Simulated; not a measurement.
# SiH (doublet): one geometry, many settings

Aim: run SiH (doublet) at one geometry under a spread of methods and options, and see what each costs and gives.

The runs use an electronic-structure code, Gaussian basis; the settings change from run to run.

19 further runs of the same task are left out: 9 that didn't finish, 10 set aside as unsound or not needed. Runs told in other sessions of the task aren't counted.

## 1. What is computed

The geometry is a PBE0/def2-TZVPD stationary point (not a proven minimum) of the parent state, kept for this charge and spin.

2 atoms, charge 0, spin multiplicity 2.

Atoms are counted from 1 here; the program's logs count them from 0.

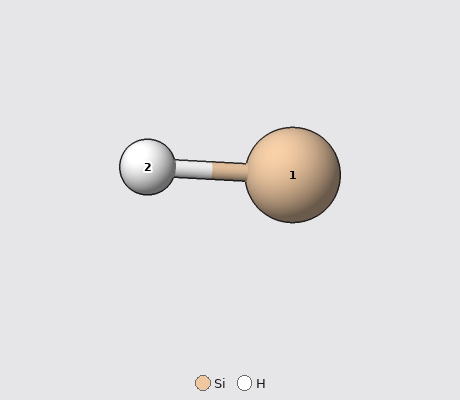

The geometry (silicon light orange, hydrogen white); atoms are numbered from 1 in the order of the file.

As a file:

```xyz
2

Si    0.00000    0.00000    0.00000
H     0.00000    0.00000    1.55940
```

## 2. HF (UHF)/def2-mTZVP

in.yaml reads:

```yaml
crystal:
  periodic: [false, false, false]
  atoms:
    - {symbol: Si, position_ang: [0.000000, 0.000000, 0.000000]}
    - {symbol: H, position_ang: [0.000000, 0.000000, 1.559400]}
basis:
  gaussian: {orbitals: def2-mTZVP}
magnetization: {spin_polarized: true, initial_magnetization: 1}
hamiltonian: {xc: hf}
accuracy: high
output: {forces: true, orbitals: {seedname: orbitals}}
```

Run with:

```bash
$ dft run in.yaml --threads 1 --pin off --events-out ev --progress --plain --max-ram 2393MiB
```

What it wrote:

```text
Functional definition: HF
  name "HF"
  cite "Fock, Z. Phys. 61, 126 (1930) doi:10.1007/BF01340294"
  parent pbe
  exchange = exact_x
  correlation = 0
362 factors; integrals over basis functions are off by at most 3.7e-9 eV
mean field evaluation 1: about -7875.3563 eV, gradient 4.8e0 eV
mean field evaluation 2: about -7875.3573 eV, gradient 4.8e0 eV
mean field evaluation 4: about -7875.6767 eV, gradient 4.2e-1 eV
mean field evaluation 8: about -7875.6795 eV, gradient 1.2e-2 eV
mean field evaluation 16: about -7869.4624 eV, gradient 1.2e1 eV
mean field evaluation 32: about -7869.4608 eV, gradient 1.2e1 eV
mean field -7875.67953716 eV, -289.4258846635 hartree, gradient 2.3e-8 eV, S^2 0.759606; 0 other end points of the search recorded, 0 dependent functions left out
the calculation of the forces begins
reference -7875.67953716 eV, -289.4258846635 hartree; 8, 7 occupied and 17, 18 virtual orbitals, 362 factors
Total energy: -7875.67953716 eV, -289.4258846635 hartree
Atom 0 at     0.000000     0.000000     0.000000 Å, force     0.000000    -0.000000     0.695376 eV/Å
Atom 1 at     0.000000     0.000000     1.559400 Å, force    -0.000000     0.000000    -0.695376 eV/Å
Dipole moment:     0.000000    -0.000000     0.033635 e Å
```

Run time: 0.24 s. Hardware: 1 thread of Arm Neoverse V1, shared host.

From the report: ⟨S²⟩ of the determinant 0.760 (pure doublet: 0.75).

## 3. MRCISD+Q(3,4)/def2-mTZVP

in.yaml reads:

```yaml
crystal:
  periodic: [false, false, false]
  atoms:
    - {symbol: Si, position_ang: [0.000000, 0.000000, 0.000000]}
    - {symbol: H, position_ang: [0.000000, 0.000000, 1.559400]}
basis:
  gaussian: {orbitals: def2-mTZVP}
magnetization: {spin_polarized: false, initial_magnetization: 1}
correlation: {method: fic_mrcisd_q, electrons: outside_noble_gas, active_space: {window: {electrons: 3, orbitals: 4}}}
scf: {lower_state_search: full}
```

The command is unchanged.

What it wrote (excerpt; [...] marks lines left out):

```text
Functional definition: HF
  name "HF"
  cite "Fock, Z. Phys. 61, 126 (1930) doi:10.1007/BF01340294"
  parent pbe
[...]
218 factors; integrals over basis functions are off by at most 7.6e-4 eV
[...]
mean field -7875.60045087 eV, -289.4229782956 hartree, gradient 4.3e-6 eV, S^2 0.750000; 5 other end points of the search recorded, 0 dependent functions left out
reference -7875.60045087 eV, -289.4229782956 hartree; 8, 7 occupied and 17, 18 virtual orbitals, 218 factors
state -7876.27296115 eV, -289.4476925929 hartree
contracted CI cycle   1: correlation 0.00000000 eV, 0.0000000000 hartree, residual 8.16e0 eV
contracted CI cycle   2: correlation -1.26920119 eV, -0.0466422835 hartree, residual 2.09e0 eV
contracted CI cycle   3: correlation -1.36820105 eV, -0.0502804610 hartree, residual 7.30e-1 eV
contracted CI cycle   4: correlation -1.38238012 eV, -0.0508015324 hartree, residual 2.83e-1 eV
contracted CI cycle   5: correlation -1.38441261 eV, -0.0508762249 hartree, residual 9.06e-2 eV
contracted CI cycle   6: correlation -1.38461561 eV, -0.0508836852 hartree, residual 2.87e-2 eV
contracted CI cycle   7: correlation -1.38463411 eV, -0.0508843651 hartree, residual 8.84e-3 eV
contracted CI cycle   8: correlation -1.38463600 eV, -0.0508844345 hartree, residual 2.87e-3 eV
contracted CI cycle   9: correlation -1.38463620 eV, -0.0508844419 hartree, residual 1.11e-3 eV
state -7876.27296115 eV, -289.4476925929 hartree; corrected -7877.71044794 eV, -289.5005192579 hartree
Total energy: -7877.71044794 eV, -289.5005192579 hartree
```

It took 0.57 s on 1 thread of Arm Neoverse V1, shared host.

From the report: 6 determinants; active occupations 1.93, 1.00, 0.05, 0.02.

## 4. CCSD(T) on UHF/6-31G*

in.yaml reads:

```yaml
crystal:
  periodic: [false, false, false]
  atoms:
    - {symbol: Si, position_ang: [0.000000, 0.000000, 0.000000]}
    - {symbol: H, position_ang: [0.000000, 0.000000, 1.559400]}
basis:
  gaussian: {orbitals: "6-31G*"}
magnetization: {spin_polarized: true, initial_magnetization: 1}
correlation: {method: ccsd_t, electrons: all}
```

Same command.

What it wrote (excerpt; [...] marks lines left out):

```text
Functional definition: HF
  name "HF"
  cite "Fock, Z. Phys. 61, 126 (1930) doi:10.1007/BF01340294"
  parent pbe
[...]
197 factors; integrals over basis functions are off by at most 1.0e-3 eV
[...]
mean field -7875.22790050 eV, -289.4092873224 hartree, gradient 1.8e-6 eV, S^2 0.760797; 6 other end points of the search recorded, 0 dependent functions left out
determinant -7875.22790050 eV, -289.4092873224 hartree, with singles and doubles -7877.51766352 eV, -289.4934345610 hartree
determinant -7872.89775328 eV, -289.3236559914 hartree, with singles and doubles -7875.33235394 eV, -289.4131259152 hartree
determinant -7872.89285686 eV, -289.3234760512 hartree, with singles and doubles -7875.18076813 eV, -289.4075552396 hartree
reference -7875.22790050 eV, -289.4092873224 hartree; 8, 7 occupied and 13, 14 virtual orbitals, 197 factors
second order -1.71914608 eV of doubles, -0.00000000 eV of singles
cycle   1  -2.28978254 eV  change   -2.0e-5 eV  update   1.6e-4
[...]
cycle   3  -2.28975013 eV  change   -2.9e-6 eV  update   1.7e-5
perturbative correction -0.04431151 eV, -0.0016284178 hartree
Total energy: -7877.56196214 eV, -289.4950625054 hartree
```

Run time: 0.6 s. Hardware: 1 thread of Arm Neoverse V1, shared host.

From the report: ⟨S²⟩ of the determinant 0.761 (pure doublet: 0.75); correlation -2.3341 eV; T1 0.009; largest double amplitude 0.08.

## 5. CCSD(T) on UHF/pcseg-2

Changes to in.yaml since step 4:

```diff
@@ -6,3 +6,3 @@
 basis:
-  gaussian: {orbitals: "6-31G*"}
+  gaussian: {orbitals: pcseg-2}
 magnetization: {spin_polarized: true, initial_magnetization: 1}
```

Same command.

What it wrote (excerpt; [...] marks lines left out):

```text
Functional definition: HF
  name "HF"
  cite "Fock, Z. Phys. 61, 126 (1930) doi:10.1007/BF01340294"
  parent pbe
[...]
292 factors; integrals over basis functions are off by at most 1.2e-3 eV
[...]
mean field -7875.79624035 eV, -289.4301734264 hartree, gradient 8.9e-6 eV, S^2 0.763851; 7 other end points of the search recorded, 0 dependent functions left out
determinant -7875.79624035 eV, -289.4301734264 hartree, with singles and doubles -7880.24680898 eV, -289.5937288068 hartree
determinant -7873.52188860 eV, -289.3465925412 hartree, with singles and doubles -7877.79162215 eV, -289.5035023552 hartree
determinant -7873.49775686 eV, -289.3457057161 hartree, with singles and doubles -7877.64238837 eV, -289.4980181147 hartree
determinant -7872.32144666 eV, -289.3024771137 hartree, with singles and doubles -7876.71851845 eV, -289.4640665213 hartree
reference -7875.79624035 eV, -289.4301734264 hartree; 8, 7 occupied and 40, 41 virtual orbitals, 292 factors
second order -3.80329479 eV of doubles, -0.00000000 eV of singles
cycle   1  -4.39328713 eV  change   -2.2e-1 eV  update   1.6e-2
[...]
cycle   7  -4.39878019 eV  change   -3.4e-6 eV  update   1.4e-5
perturbative correction -0.10006127 eV, -0.0036771838 hartree
Total energy: -7880.29508181 eV, -289.5955028006 hartree
```

It took 2.5 s on 1 thread of Arm Neoverse V1, shared host.

From the report: ⟨S²⟩ of the determinant 0.764 (pure doublet: 0.75); correlation -4.4988 eV; T1 0.011; largest double amplitude 0.07.

## 6. CCSD(T) on ROHF/def2-SVP

in.yaml reads:

```yaml
crystal:
  periodic: [false, false, false]
  atoms:
    - {symbol: Si, position_ang: [0.000000, 0.000000, 0.000000]}
    - {symbol: H, position_ang: [0.000000, 0.000000, 1.559400]}
basis:
  gaussian: {orbitals: def2-SVP, fitting: {mean_field: def2-universal-jkfit}}
magnetization: {spin_polarized: false, initial_magnetization: 1}
correlation: {method: ccsd_t, electrons: all}
accuracy: high
```

Launched as before.

What it wrote (excerpt; [...] marks lines left out):

```text
Functional definition: HF
  name "HF"
  cite "Fock, Z. Phys. 61, 126 (1930) doi:10.1007/BF01340294"
  parent pbe
[...]
146 factors; integrals over basis functions are off by at most 4.1e-1 eV
[...]
mean field -7873.06246839 eV, -289.3297091601 hartree, gradient 2.3e-8 eV, S^2 0.750000; 2 other end points of the search recorded, 0 dependent functions left out
[...]
reference -7873.06246839 eV, -289.3297091601 hartree; 8, 7 occupied and 15, 16 virtual orbitals, 146 factors
second order -1.99379036 eV of doubles, -0.05975596 eV of singles
cycle   1  -2.47550929 eV  change   -4.2e-1 eV  update   5.8e-2
[...]
cycle  18  -2.67445354 eV  change   3.9e-10 eV  update   1.1e-9
perturbative correction -0.05419758 eV, -0.0019917245 hartree
Total energy: -7875.79111952 eV, -289.4299852394 hartree
```

It took 0.57 s on 1 thread of Arm Neoverse V1, shared host.

From the report: correlation -2.7287 eV; T1 0.012; largest double amplitude 0.08.

## 7. CCSD(T)/STO-3G

in.yaml reads:

```yaml
crystal:
  periodic: [false, false, false]
  atoms:
    - {symbol: Si, position_ang: [0.000000, 0.000000, 0.000000]}
    - {symbol: H, position_ang: [0.000000, 0.000000, 1.559400]}
basis:
  gaussian: {orbitals: STO-3G}
magnetization: {spin_polarized: true, initial_magnetization: 1}
hamiltonian: {xc: {name: r2SCAN}}
correlation: {method: ccsd_t, electrons: valence}
scf: {lower_state_search: light}
output: {forces: true}
```

The command is unchanged.

What it wrote (excerpt; [...] marks lines left out):

```text
Functional definition: r2SCAN
  name "r2SCAN"
  cite "Furness, Kaplan, Ning, Perdew & Sun, J. Phys. Chem. Lett. 11, 8208 (2020) doi:10.1021/acs.jpclett.0c02405"
  cite "Furness, Kaplan, Ning, Perdew & Sun, J. Phys. Chem. Lett. 11, 9248 (2020) doi:10.1021/acs.jpclett.0c03077"
  parent r2scan
[...]
102 factors; integrals over basis functions are off by at most 1.3e-5 eV
[...]
mean field -7797.27064704 eV, -286.5444110987 hartree, gradient 3.5e-6 eV, S^2 0.751505; 4 other end points of the search recorded, 0 dependent functions left out
5 core orbitals not correlated: weight in the atoms' cores, before any rotation towards them, 0.999 or more for the frozen orbitals, at most 0.000 for the correlated occupied ones
reference -7783.88062984 eV, -286.0523370430 hartree; 3, 2 occupied and 2, 3 virtual orbitals, 102 factors
second order -0.60633724 eV of doubles, -0.03036526 eV of singles
cycle   1  -0.85327539 eV  change   -2.2e-1 eV  update   4.7e-2
[...]
cycle  10  -1.00378444 eV  change    1.2e-6 eV  update   3.2e-7
perturbative correction -0.00018614 eV, -0.0000068406 hartree
[...]
Total energy: -7784.88460043 eV, -286.0892322814 hartree
Atom 0 at     0.000000     0.000000     0.000000 Å, force    -0.000000    -0.000000     1.057327 eV/Å
Atom 1 at     0.000000     0.000000     1.559400 Å, force    -0.000000    -0.000000    -1.057327 eV/Å
Dipole moment:     0.000000     0.000000    -0.058231 e Å
```

Run time: 1.5 s. Hardware: 1 thread of Arm Neoverse V1, shared host.

From the report: ⟨S²⟩ of the determinant 0.752 (pure doublet: 0.75); correlation -1.0040 eV; T1 0.007; largest double amplitude 0.11. The orbitals are Kohn-Sham ones, so correlation energy and T1 don't compare with those on Hartree-Fock orbitals.

## 8. All runs side by side

```csv
level,correlated,functions,energy (eV),time
HF (UHF)/def2-mTZVP,,25,-7875.6795,0.24 s
"MRCISD+Q(3,4)/def2-mTZVP",outside noble gas,25,-7877.7104,0.57 s
CCSD(T) on UHF/6-31G*,all,21,-7877.5620,0.6 s
CCSD(T) on UHF/pcseg-2,all,48,-7880.2951,2.5 s
CCSD(T) on ROHF/def2-SVP,all,23,-7875.7911,0.57 s
CCSD(T)/STO-3G (on r2SCAN orbitals),valence,10,-7784.8846,1.5 s
```

## 9. Outcome

| quantity | value |
| --- | --- |
| runs | 6 |
| quickest | HF (UHF)/def2-mTZVP, 0.24 s |
| slowest | CCSD(T) on UHF/pcseg-2, 2.5 s |

In words: Total energies in different bases, with other cores or another treatment of relativity can't be set against each other. CCSD(T) on UHF/pcseg-2 took 10 times as long as HF (UHF)/def2-mTZVP; the jobs differ in more than the method.
